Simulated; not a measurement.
Geometry relaxation, with input and output: SiC

- system: SiC (12 atoms in the cell)
- method: DFT, PBE, plane waves, PAW, no spin polarisation

The structure derives from a Materials Project entry. Figures and captions count atoms from 1; the log counts them from 0 in places.

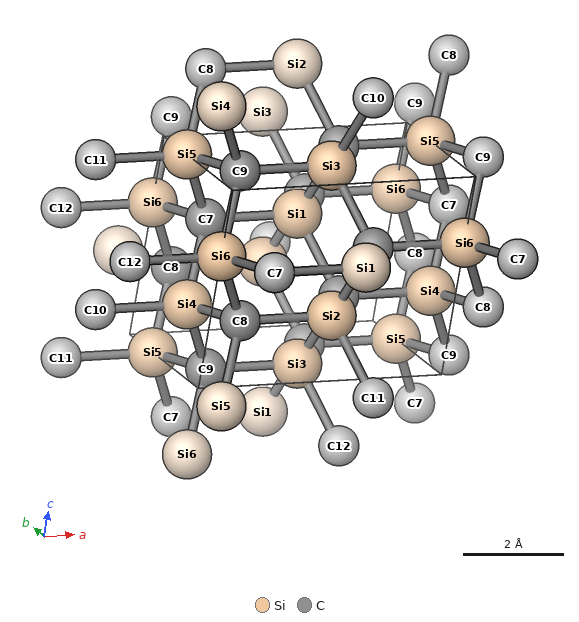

The input geometry (ball-and-stick view of the cell of the calculation, seen slightly off an axis; neighbours outside the cell are drawn fainter; atoms are numbered from 1 in the order of the input).

## Results in brief

```json
{"quantity": "outcome", "value": "converged"}
{"quantity": "space group (tolerance 0.01 Å)", "value": "P6₃mc (186)"}
{"quantity": "electrons treated", "value": "48"}
{"quantity": "free energy", "value": "−5322.9274 eV"}
{"quantity": "Fermi energy", "value": "10.589 eV"}
{"quantity": "gap on the k-point mesh", "value": "2.31 eV"}
{"quantity": "pressure", "value": "0.00 GPa"}
{"quantity": "final volume", "value": "126.03 Å³"}
{"quantity": "largest force (length of the vector) at the end", "value": "under 0.001 eV/Å"}
{"quantity": "final cell", "value": "a = 5.074 Å, b = 5.355 Å, c = 5.355 Å, α = 120.00°, β = 90.00°, γ = 90.00°"}
{"quantity": "hardware", "value": "2 threads of Intel Xeon (Sapphire Rapids), 176 GiB of memory available, shared host"}
{"quantity": "wall time", "value": "32 s (CPU time 63 s)"}
{"quantity": "peak memory", "value": "0.69 GiB"}
```

## Remarks

Settings chosen away from the usual ones: basis.ecutrho_ratio set to 12; kpoints.mp_grid.grid set to [9, 9, 9] (from [6, 6, 6]).

## Input file
```yaml
crystal:
  lattice:
    - [0.0, 0.0, -5.0742922908]
    - [-4.6379047749, -2.6776955702, 0.0]
    - [0.0, 5.3553911405, 0.0]
  atoms:
    - { symbol: Si, position: [0.5004182931, 0.6666666667, 0.6666666667] }
    - { symbol: Si, position: [0.5004182931, 1.0, 0.3333333333] }
    - { symbol: Si, position: [0.5004182931, 0.3333333333, 0.0] }
    - { symbol: Si, position: [0.0004182931, 0.3333333333, 0.3333333333] }
    - { symbol: Si, position: [0.0004182931, 0.6666666667, 0.0] }
    - { symbol: Si, position: [0.0004182931, 0.0, 0.6666666667] }
    - { symbol: C, position: [0.1245817069, 0.6666666667, 0.6666666667] }
    - { symbol: C, position: [0.1245817069, 1.0, 0.3333333333] }
    - { symbol: C, position: [0.1245817069, 0.3333333333, 0.0] }
    - { symbol: C, position: [0.6245817069, 0.3333333333, 0.3333333333] }
    - { symbol: C, position: [0.6245817069, 0.6666666667, 0.0] }
    - { symbol: C, position: [0.6245817069, 0.0, 0.6666666667] }
basis:
  ecutwfc: 420
  ecutrho_ratio: 12
kpoints:
  mp_grid: { grid: [9, 9, 9] }
hamiltonian:
  xc: pbe
scf:
  occupations: { method: gaussian, width: 0.1 }
output:
  forces: true
  eigenvalues: true
  stress: true
relax:
  adjacent_minimum: "off"
  f_tol: 0.015
  max_steps: 60
  cell: { stress_tol: 0.15 }
```

Launch command:
```bash
dft run input.yaml --threads 2 --pin off --max-ram 5120MiB --backend cpu --events-out ev --progress --plain --runs-dir out
```

## Output
```
Engine: dft, x86_64-unknown-linux-gnu
Pseudopotentials: kind: paw
Pseudopotential: Si, paw, valence charge 4, recommended cutoff 420 eV (normal), Si.paw
Pseudopotential: C, paw, valence charge 4, recommended cutoff 420 eV (normal), C.paw
Functional definition: PBE
  parameter kappa = 0.804
  parameter beta = 0.06672455060314922
  exchange = pbe_x(kappa = kappa, mu = beta*pi^2/3)
  correlation = pbe_c(beta = beta)
Crystal: 12 atoms, lattice volume = 126.034 Å³
Basis set: ecut = 420 eV, 2459 PW (Γ), exchange–correlation on 120×128×128 points (8 copies of the dense FFT grid, shifted against one another)
Bands: 36, of which v1, the nominal top of the filled ones, is band 24 counted from 1 (23 counted from 0)
Symmetry: 36 space group operations
Space group: P63mc (ITA 186), of the structure as read, at distance tolerance 5.0e-5 Å
k-points: 60 of 729 (time reversal used)
Non-local potential: Si, projectors of the file, l = 0: 2, l = 1: 2, l = 2: 2
Non-local potential: C, projectors of the file, l = 0: 2, l = 1: 2, l = 2: 1
PAW form: soft (Blöchl's): semilocal exchange-correlation on the pseudo side does not see the compensation charge
PAW one-centre angular grid: Si, 110 points (default); XC on 64 Gauss nodes
PAW one-centre angular grid: C, 110 points (default); XC on 64 Gauss nodes
Initial density: superposition of atomic densities (neutral atoms: chi_scale 0, normalization atom), corrected by the library's trained network
Initial wavefunctions: pseudopotential atomic-orbital guess
Functional: x = pbe(κ = 0.804, μ = 0.2195149727645171), c = pbe(β = 0.06672455060314922)
SCF iter   1: F=—  HF=-5322.927746 eV  |F-HF|=—  |Δ(HF+E_count)|=         —  Δρ=2.68e-3  dr2=9.77e-3  ethr=1.77e-3  ⟨swp⟩=6.6  Hψ=11086  notcnv=0  defer=33
preconditioner: auto → Resta (q_TF=auto, 2.323 Å⁻¹)  ε∞=4.8  [insulator: Δε(μ)=2.279 eV  Ē_g=11.788 eV  σ=0.100 eV  W_gap=1.00  n_scr=20 (ndim 8)  ℏωp=22.9 eV  f_vac=0.000  D(μ)=0.00/eV (n_scr^D=0)  ε∞_Penn≈4.8]
SCF iter   2: F=—  HF=-5322.927095 eV  |F-HF|=—  |Δ(HF+E_count)|=   6.52e-4  Δρ=8.65e-4  dr2=7.03e-4  ethr=2.04e-5  ⟨swp⟩=2.1  Hψ=3969  notcnv=0  defer=43
SCF iter   3: F=—  HF=-5322.927328 eV  |F-HF|=—  |Δ(HF+E_count)|=   2.34e-4  Δρ=3.58e-4  dr2=1.11e-4  ethr=1.47e-6  ⟨swp⟩=2.2  Hψ=3263  notcnv=0  defer=43
SCF iter   4: F=—  HF=-5322.927403 eV  |F-HF|=—  |Δ(HF+E_count)|=   7.41e-5  Δρ=4.27e-5  dr2=1.59e-6  ethr=2.32e-7  ⟨swp⟩=2.3  Hψ=3130  notcnv=0  defer=43
SCF iter   5: F=—  HF=-5322.927405 eV  |F-HF|=—  |Δ(HF+E_count)|=   2.57e-6  Δρ=8.49e-6  dr2=8.41e-8  ethr=3.30e-9  ⟨swp⟩=2.0  Hψ=3225  notcnv=0  defer=43
SCF iter   6: F=-5322.927405 eV  HF=-5322.927405 eV  |F-HF|=1.14e-9  |Δ(HF+E_count)|=   1.19e-7  Δρ=9.94e-7  dr2=8.37e-10  ethr=1.75e-10  ⟨swp⟩=7.5  Hψ=10030  notcnv=0
SCF 1 converged in 6 iterations: F = -5322.927405 eV  dr2 = 8.37e-10
  greatest PAW one-centre occupation: 0.644 electrons in one spin orbital (limit 2), on the C atom at site 8 (counted from 0), in its partial waves of l = 0
relax step   1: F+E_penalty+E_count = -5322.92740522 eV  Δ(F+E_penalty+E_count) = +0.000e0 eV  max|allowed force component| = 6.294e-5 eV/Å  Δτ_max = 0.0000 Å  P = +0.001 GPa  Ω = 126.034 Å³  (6 SCF iters, dr2 threshold 1.00e-7 eV, accepted)
Initial density: handed on by an earlier stage of this run
Initial wavefunctions: pseudopotential atomic-orbital guess (no wavefunctions were taken with the density)
iter 1 solved again at ethr=9.44e-8 eV; its pass at ethr=3.10e-3 eV (dr2=4.53e-5 eV) is discarded
SCF iter   1: F=—  HF=-5322.927410 eV  |F-HF|=—  |Δ(HF+E_count)|=         —  Δρ=1.25e-6  dr2=1.29e-9  ethr=9.44e-8  ⟨swp⟩=3.0  Hψ=17027  notcnv=0
eigensolver tolerance schedule: the retry pair's looser diagonalisation over-reported the residual by 35191.68 of it (diagonalisation noise at an unbounded share of the residual, at the tolerance the schedule requests for it); recorded, not acted on — ethr = c·dr2/N_el stays at c = 1.0e-1
preconditioner: auto → Resta (q_TF=auto, 2.323 Å⁻¹)  ε∞=4.8  [insulator: Δε(μ)=2.307 eV  Ē_g=11.799 eV  σ=0.100 eV  W_gap=1.00  n_scr=20 (ndim 8)  ℏωp=22.9 eV  f_vac=0.000  D(μ)=0.00/eV (n_scr^D=0)  ε∞_Penn≈4.8]
SCF iter   2: F=—  HF=-5322.927405 eV  |F-HF|=—  |Δ(HF+E_count)|=   4.67e-6  Δρ=6.26e-7  dr2=3.47e-10  ethr=2.25e-12  ⟨swp⟩=5.7  Hψ=11296  notcnv=0
SCF iter   3: F=-5322.927405 eV  HF=-5322.927405 eV  |F-HF|=1.84e-10  |Δ(HF+E_count)|=  3.54e-10  Δρ=3.48e-7  dr2=1.13e-10  ethr=1.00e-12  ⟨swp⟩=1.9  Hψ=6013  notcnv=0
SCF 2 converged in 3 iterations: F = -5322.927405 eV  dr2 = 1.13e-10
  greatest PAW one-centre occupation: 0.644 electrons in one spin orbital (limit 2), on the C atom at site 11 (counted from 0), in its partial waves of l = 0
relax step   2: F+E_penalty+E_count = -5322.92740522 eV  Δ(F+E_penalty+E_count) = -1.492e-10 eV  max|allowed force component| = 6.055e-5 eV/Å  Δτ_max = 0.0000 Å  P = +0.001 GPa  Ω = 126.034 Å³  stress off target by 1.94e-3 GPa  SCF on the basis re-selected at this cell (its energy is not comparable with the rows above)  (3 SCF iters)
```

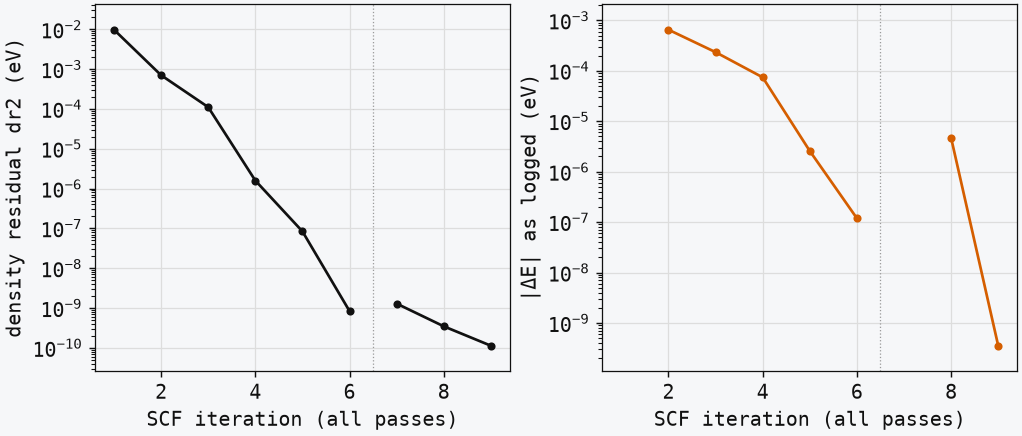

Convergence of the self-consistent field: density residual dr2 and size of the energy change against the SCF iteration. The dotted lines part the SCF passes of the relaxation: geometry steps, rejected trials and re-solves on a re-selected basis. The passes take 6 and 3 iterations.

```
basis re-selected at this cell: Δ(F+E_penalty+E_count) = -1.492e-10 eV, ΔP = +0.000 GPa vs the last step (what re-selecting the basis moved, of the pressure what is left beyond the Pulay correction that the steps carried, after the strain that the cell walked since its last selection, with what the two solves' SCF thresholds leave and, on support functions, any second-order correction that the steps lacked; it is no measure of the basis error at this ecutwfc). This SCF's stress stands 1.94e-3 GPa from its target on what of the cell is left free (relax.cell.stress_tol is 1.50e-1 GPa) and its largest allowed force component is 6.06e-5 eV/Å (relax.f_tol is 1.50e-2 eV/Å): within both
SCF converged after 3 iterations
Free energy (F): -5322.927405 eV
Harris-Foulkes:  -5322.927405 eV  (|F-HF|=1.84e-10)
Internal energy: -5322.927405 eV  (E = F + TS)
E sigma→0 (E₀):  -5322.927405 eV
Fermi energy:    10.588809 eV
--- Per-component energies (eV) ---
  E_band       = 165.231712
  E_kinetic    = 809.894660
  E_local      = -637.259078  (includes V_loc(G=0)·N_el)
  E_nonlocal   = 309.835657
  E_hartree    = 195.994737
  E_xc         = -631.631814
  E_vxc        = -654.420706  (∫ρ·V_xc dr)
  E_paw        = -3672.070916  (= ΣΔE_a)
  E_vpaw       = -54.808340  (= ΣTr[D̂ρ^β])
  E_aug_tail   = 0.000001  (compensation charges beyond the density's cutoff)
  E_ewald      = -1697.690653
  E_smearing   = -0.000000  (= −TS)
  E_closure    = 0.000000  (closes the sum)
  Σ components = -5322.927405   (vs F -5322.927405, Δ=0.00e0)
--- Forces (eV/Å), atoms counted from 1 ---
  atom   1  Si     0.00000000    -0.00000000     0.00006032
  atom   2  Si     0.00000000    -0.00000000     0.00006032
  atom   3  Si     0.00000000    -0.00000000     0.00006032
  atom   4  Si    -0.00000000     0.00000000     0.00006032
  atom   5  Si    -0.00000000     0.00000000     0.00006032
  atom   6  Si    -0.00000000    -0.00000000     0.00006032
  atom   7  C      0.00000000     0.00000000    -0.00006078
  atom   8  C      0.00000000     0.00000000    -0.00006078
  atom   9  C      0.00000000     0.00000000    -0.00006078
  atom  10  C     -0.00000000    -0.00000000    -0.00006078
  atom  11  C     -0.00000000    -0.00000000    -0.00006078
  atom  12  C     -0.00000000    -0.00000000    -0.00006078
  max |Σ_I F_I| component: 2.79e-6 eV/Å
--- Stress (GPa, compression-positive) ---
        0.000728       0.000000      -0.000000
        0.000000       0.000728      -0.000000
        0.000000      -0.000000       0.001944
  P = ⅓ Tr σ = 0.0011 GPa (0.011 kbar)
--- Band table (eV; the first three rows and the last of 60) ---
  k-point 0: bands = ["-6.0097", "-2.5004", "-1.5785", "-1.5785", "-1.5785", "-1.5785", "0.8272", "2.7937", "2.7937", "3.1866", "3.1866", "3.1866", "3.1866", "5.4424", "5.4424", "5.4424", "5.4424", "5.6575", "5.6575", "8.1271", "8.1271", "9.3265", "9.4353", "9.4353", "11.7423", "11.7423", "14.1044", "15.4648", "16.0133", "16.0133", "17.0505", "17.5464", "17.5464", "18.2061", "18.2061", "18.2061"]
  k-point 1: bands = ["-5.9390", "-2.4399", "-2.1472", "-2.0034", "-1.2777", "-1.1486", "0.8920", "2.5248", "2.7010", "2.9023", "3.3291", "3.4324", "3.7788", "4.8614", "4.9921", "5.8574", "5.8812", "5.9511", "6.0033", "7.7140", "7.9879", "9.1589", "9.2866", "9.3885", "11.9292", "11.9389", "14.3995", "15.4974", "15.9415", "16.1762", "16.6287", "17.0716", "17.1911", "17.7296", "17.7296", "18.0888"]
  k-point 2: bands = ["-5.7282", "-2.8699", "-2.3533", "-2.2615", "-1.2085", "-0.8623", "1.0834", "2.1364", "2.3312", "3.3386", "3.3898", "3.9824", "4.2345", "4.5188", "4.7812", "6.0850", "6.3862", "6.6334", "6.6988", "6.7695", "7.5307", "8.5453", "9.1284", "9.1960", "12.4371", "12.4789", "14.8854", "14.9590", "15.3110", "16.0726", "16.3878", "16.6420", "17.1975", "17.2365", "17.3840", "17.5787"]
  k-point 59: bands = ["-3.3098", "-3.3098", "-3.3098", "-2.8465", "-2.8465", "-2.8465", "2.8713", "2.8713", "2.8713", "3.3210", "3.3210", "3.3210", "6.2115", "6.2115", "6.2115", "7.1194", "7.1194", "7.1194", "7.1899", "7.1899", "7.1899", "7.5246", "7.5246", "7.5246", "12.9956", "12.9956", "12.9956", "13.4636", "13.4636", "13.4636", "15.4154", "15.4154", "15.4154", "16.1688", "16.1688", "16.1688"]
--- Relaxed structure (1 steps of the walk, 1 accepted, 1 SCFs on fresh bases) ---
  F+E_penalty+E_count = -5322.92740522 eV   max|allowed force component| = 6.055e-5 eV/Å   (the final SCF, on the basis selected at the relaxed cell)
  cell:  # Å, volume = 126.0342 Å³
    - [0.0, 0.0, -5.0742922908]
    - [-4.637904774901993, -2.6776955702321827, 0.0]
    - [2.8867540336168635e-11, 5.3553911405143655, 0.0]
  atoms:
    - { symbol: Si, position: [0.5004182930999999, 0.6666666666666666, 0.6666666666666666] }
    - { symbol: Si, position: [0.5004182930999999, 1.0, 0.33333333333333337] }
    - { symbol: Si, position: [0.5004182930999999, 0.3333333333333333, 0.0] }
    - { symbol: Si, position: [0.00041829309999999995, 0.3333333333333333, 0.3333333333333333] }
    - { symbol: Si, position: [0.00041829309999999995, 0.6666666666666666, 0.0] }
    - { symbol: Si, position: [0.00041829309999999995, 8.077935669463161e-28, 0.6666666666666666] }
    - { symbol: C, position: [0.12458170689999999, 0.6666666666666666, 0.6666666666666666] }
    - { symbol: C, position: [0.12458170689999999, 1.0, 0.33333333333333337] }
    - { symbol: C, position: [0.12458170689999999, 0.3333333333333333, 0.0] }
    - { symbol: C, position: [0.6245817069, 0.3333333333333333, 0.3333333333333333] }
    - { symbol: C, position: [0.6245817069, 0.6666666666666666, 0.0] }
    - { symbol: C, position: [0.6245817069, 8.077935669463161e-28, 0.6666666666666666] }
```

## Trajectory as extended XYZ (Å, eV, eV/Å), 2 frames, from step=1 to step=2
```
12
Lattice="0.0000 0.0000 -5.0743 -4.6379 -2.6777 0.0000 0.0000 5.3554 0.0000" Properties=species:S:1:pos:R:3:forces:R:3 step=1 energy=-5322.92741 pressure_GPa=0.00
Si   -3.0919    1.7851   -2.5393    0.0000   0.0000   0.0001
Si   -4.6379   -0.8926   -2.5393    0.0000   0.0000   0.0001
Si   -1.5460   -0.8926   -2.5393    0.0000   0.0000   0.0001
Si   -1.5460    0.8926   -0.0021    0.0000   0.0000   0.0001
Si   -3.0919   -1.7851   -0.0021    0.0000   0.0000   0.0001
Si    0.0000    3.5703   -0.0021    0.0000   0.0000   0.0001
C    -3.0919    1.7851   -0.6322    0.0000   0.0000  -0.0001
C    -4.6379   -0.8926   -0.6322    0.0000   0.0000  -0.0001
C    -1.5460   -0.8926   -0.6322    0.0000   0.0000  -0.0001
C    -1.5460    0.8926   -3.1693    0.0000   0.0000  -0.0001
C    -3.0919   -1.7851   -3.1693    0.0000   0.0000  -0.0001
C     0.0000    3.5703   -3.1693    0.0000   0.0000  -0.0001
12
Lattice="0.0000 0.0000 -5.0743 -4.6379 -2.6777 0.0000 0.0000 5.3554 0.0000" Properties=species:S:1:pos:R:3:forces:R:3 step=2 energy=-5322.92741 pressure_GPa=0.00
Si   -3.0919    1.7851   -2.5393    0.0000   0.0000   0.0001
Si   -4.6379   -0.8926   -2.5393    0.0000   0.0000   0.0001
Si   -1.5460   -0.8926   -2.5393    0.0000   0.0000   0.0001
Si   -1.5460    0.8926   -0.0021    0.0000   0.0000   0.0001
Si   -3.0919   -1.7851   -0.0021    0.0000   0.0000   0.0001
Si    0.0000    3.5703   -0.0021    0.0000   0.0000   0.0001
C    -3.0919    1.7851   -0.6322    0.0000   0.0000  -0.0001
C    -4.6379   -0.8926   -0.6322    0.0000   0.0000  -0.0001
C    -1.5460   -0.8926   -0.6322    0.0000   0.0000  -0.0001
C    -1.5460    0.8926   -3.1693    0.0000   0.0000  -0.0001
C    -3.0919   -1.7851   -3.1693    0.0000   0.0000  -0.0001
C     0.0000    3.5703   -3.1693    0.0000   0.0000  -0.0001
```

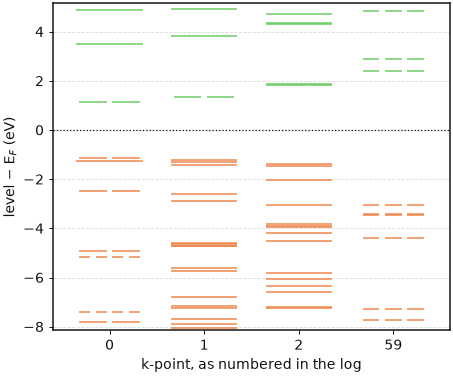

Kohn–Sham levels near the Fermi level (dotted) at the few k-points that the log prints; levels within 0.02 eV of each other stand side by side. Among these points the highest filled and lowest empty levels are 2.31 eV apart, which is the gap on the mesh.
